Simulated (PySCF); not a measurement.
**CAM-B3LYP/cc-pVDZ run of BBrCl2 (bromodichloroborane)**

What is the vertical singlet–triplet gap of BBrCl2 (bromodichloroborane) at CAM-B3LYP/cc-pVDZ? Input form: a Python script.

The results are computed with PySCF 2.14.0.

2 further runs of the same task are left out: 2 set aside as unsound or not needed.

### Step 1. The system as given

BBrCl2 has 4 atoms, charge 0, and is taken as a singlet. As SMILES, `ClB(Cl)Br`. The shape is that of a PBE0-D4/def2-TZVP optimisation.

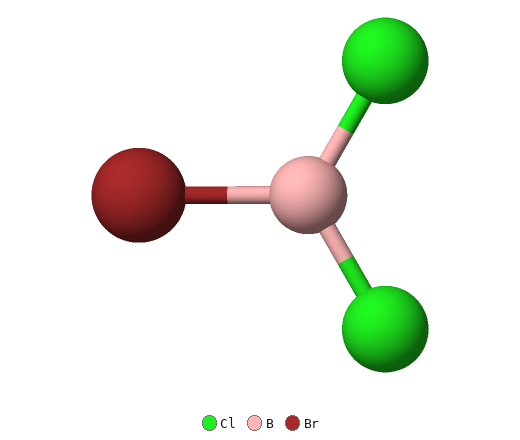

Viewed from a chosen angle; chlorine green, boron pink, bromine red.

### Step 2. The energy at CAM-B3LYP/cc-pVDZ

The input, calc.py:

```python
from pyscf import gto, dft

mol = gto.M(
    atom='''
Cl     1.100010     1.258558     2.854998
B      0.070298    -0.071999     0.041763
Cl     0.839605    -3.173228    -0.690884
Br    -1.905033     1.872908    -2.244239
''',
    max_memory=1860,
    basis='cc-pvdz',
    verbose=4,
    unit='bohr',
)

myscf = dft.RKS(mol)
myscf.xc = 'cam-b3lyp'
myscf.grids.level = 5
myscf.conv_tol = 1e-10
myscf.kernel()
if not myscf.converged:
    myscf = myscf.newton().run(myscf.mo_coeff, myscf.mo_occ)

e_tot = myscf.e_tot
print('E(%s) = %.9f' % ('CAM-B3LYP', e_tot))
```

Launch:

```bash
$ OMP_NUM_THREADS=1 python calc.py
```

What it wrote:

```text
PySCF version 2.14.0

[INPUT] num. atoms = 4
[INPUT] num. electrons = 74
[INPUT] charge = 0
[INPUT] spin (= nelec alpha-beta = 2S) = 0
[INPUT] symmetry False subgroup None
[INPUT] Mole.unit = bohr
[INPUT] Symbol           X                Y                Z      unit          X                Y                Z       unit  Magmom
[INPUT]  1 Cl     0.582100223784   0.666000212221   1.510799878822 AA    1.100010000000   1.258558000000   2.854998000000 Bohr   0.0
[INPUT]  2 B      0.037200099573  -0.038100230009   0.022100027860 AA    0.070298000000  -0.071999000000   0.041763000000 Bohr   0.0
[INPUT]  3 Cl     0.444299832174  -1.679199942653  -0.365600068189 AA    0.839605000000  -3.173228000000  -0.690884000000 Bohr   0.0
[INPUT]  4 Br    -1.008100049651   0.991100231750  -1.187600134658 AA   -1.905033000000   1.872908000000  -2.244239000000 Bohr   0.0

nuclear repulsion = 351.409211339451
number of shells = 21
number of NR pGTOs = 185
number of NR cGTOs = 77
basis = cc-pvdz
ecp = {}

******** <class 'pyscf.dft.rks.RKS'> ********
method = RKS
initial guess = minao
damping factor = 0
level_shift factor = 0
DIIS = <class 'pyscf.scf.diis.CDIIS'>
diis_start_cycle = 1
diis_space = 8
diis_damp = 0
SCF conv_tol = 1e-10
SCF conv_tol_grad = None
SCF max_cycles = 50
direct_scf = True
direct_scf_tol = 1e-13
XC library pyscf.dft.libxc version 7.0.0
    S. Lehtola, C. Steigemann, M. J.T. Oliveira, and M. A.L. Marques.,  SoftwareX 7, 1–5 (2018)
XC functionals = cam-b3lyp
    T. Yanai, D. P. Tew, and N. C. Handy.,  Chem. Phys. Lett. 393, 51 (2004)
radial grids:
    Treutler-Ahlrichs [JCP 102, 346 (1995); DOI:10.1063/1.469408] (M4) radial grids

becke partition: Becke, JCP 88, 2547 (1988); DOI:10.1063/1.454033
pruning grids: <function nwchem_prune>
grids dens level: 5
symmetrized grids: False
atomic radii adjust function: <function treutler_atomic_radii_adjust>
small_rho_cutoff = 0
Set gradient conv threshold to 1e-05
Initial guess from minao.
tot grids = 173992
init E= -3519.12798393051
  HOMO = -0.35564659039312  LUMO = -0.0380022042187105  gap/eV = 8.64354
cycle= 1 E= -3519.58008125231  delta_E= -0.452  |g|= 0.412  |ddm|=  1.8
  HOMO = -0.361757739741381  LUMO = -0.082408908966652  gap/eV = 7.60147
cycle= 2 E= -3519.56334665204  delta_E= 0.0167  |g|= 0.515  |ddm|= 0.759
  HOMO = -0.359555554117487  LUMO = -0.0159673709114287  gap/eV = 9.34951
cycle= 3 E= -3519.63608073149  delta_E= -0.0727  |g|= 0.0177  |ddm|= 0.394
  HOMO = -0.362129548914482  LUMO = -0.0169010805296941  gap/eV = 9.39415
cycle= 4 E= -3519.63620014313  delta_E= -0.000119  |g|= 0.00839  |ddm|= 0.0283
  HOMO = -0.361911164806285  LUMO = -0.0154874375235134  gap/eV = 9.42667
cycle= 5 E= -3519.63622250034  delta_E= -2.24e-05  |g|= 0.00143  |ddm|= 0.0107
  HOMO = -0.361647846597172  LUMO = -0.01568617739322  gap/eV = 9.41410
cycle= 6 E= -3519.63622324303  delta_E= -7.43e-07  |g|= 0.000487  |ddm|= 0.00225
  HOMO = -0.361755075594526  LUMO = -0.0157354765518425  gap/eV = 9.41567
cycle= 7 E= -3519.63622331034  delta_E= -6.73e-08  |g|= 5.13e-05  |ddm|= 0.000551
  HOMO = -0.361755040931798  LUMO = -0.015727353948392  gap/eV = 9.41589
cycle= 8 E= -3519.63622331195  delta_E= -1.61e-09  |g|= 1.04e-05  |ddm|= 9.86e-05
  HOMO = -0.361755416542273  LUMO = -0.0157263388335169  gap/eV = 9.41593
cycle= 9 E= -3519.63622331201  delta_E= -6.37e-11  |g|= 1.99e-06  |ddm|= 1.96e-05
  HOMO = -0.361755259078518  LUMO = -0.0157261314933583  gap/eV = 9.41593
Extra cycle  E= -3519.636223312  delta_E= 7.73e-12  |g|= 9.45e-07  |ddm|= 3.29e-06
converged SCF energy = -3519.636223312
E(CAM-B3LYP) = -3519.636223312
```

Run time: 23 s. Hardware: 1 thread of Arm Neoverse V1, shared host; peak memory 0.41 GiB.

### Step 3. The triplet at the same level

The input, job.py:

```python
from pyscf import gto, dft

system = gto.M(
    atom='''
Cl       0.582100       0.666000       1.510800
B        0.037200      -0.038100       0.022100
Cl       0.444300      -1.679200      -0.365600
Br      -1.008100       0.991100      -1.187600
''',
    charge=0,
    spin=2,
    max_memory=1860,
    verbose=3,
    basis='cc-pvdz',
)

mf = dft.UKS(system, xc='cam-b3lyp')
mf.grids.level = 5
mf.conv_tol = 1e-10
mf.kernel()
if not mf.converged:
    mf = mf.newton().run(mf.mo_coeff, mf.mo_occ)

e_tot = mf.e_tot
print(f'total energy: {e_tot:.8f} hartree')
```

Launch:

```bash
$ OMP_NUM_THREADS=1 python job.py
```

What it wrote:

```text
WARN: HOMO -0.0380022057718099 >= LUMO -0.355646594184174

WARN: HOMO -0.176178172103928 >= LUMO -0.251044216728267

WARN: HOMO -0.167484568695969 >= LUMO -0.235387726034223

WARN: HOMO -0.167384820001599 >= LUMO -0.229031878267004

WARN: HOMO -0.170822356509502 >= LUMO -0.229217187644458

WARN: HOMO -0.17073218339743 >= LUMO -0.229614506127237

WARN: HOMO -0.1708727579056 >= LUMO -0.229426873674591

WARN: HOMO -0.170952146113877 >= LUMO -0.22934484386153

WARN: HOMO -0.171017746546735 >= LUMO -0.229348843013945

WARN: HOMO -0.171020679595642 >= LUMO -0.229319476611214

WARN: HOMO -0.171031571278279 >= LUMO -0.229320047909866

WARN: HOMO -0.171028578789299 >= LUMO -0.229320258420811

WARN: HOMO -0.171028996023591 >= LUMO -0.229319623702956

WARN: HOMO -0.171029324455856 >= LUMO -0.229319464965035

WARN: HOMO -0.171029327125431 >= LUMO -0.229319575317057

converged SCF energy = -3519.43476314912  <S^2> = 2.0082333  2S+1 = 3.0054839
total energy: -3519.43476315 hartree
```

It took 47 s on 1 thread of Arm Neoverse V1, shared host; peak memory 0.42 GiB.

### Step 4. Summary of results

At CAM-B3LYP/cc-pVDZ:

```
                                        quantity           value
                           singlet: total energy  -3519.63622 Eh
                          singlet: dipole moment          0.01 D
                            singlet: HOMO energy        -9.84 eV
                            singlet: LUMO energy        -0.43 eV
                          singlet: HOMO–LUMO gap         9.42 eV
                           triplet: total energy  -3519.43476 Eh
                          triplet: dipole moment          1.77 D
     triplet: HOMO energy (highest over α and β)        -4.65 eV
                                   triplet: ⟨S²⟩           2.008
vertical energy of the triplet above the singlet        5.482 eV
```

At this shape the triplet lies 5.48 eV (126 kcal/mol) above the singlet. Mulliken charges (triplet) run from -0.25 on B2 to +0.21 on Br4; they depend strongly on the basis.
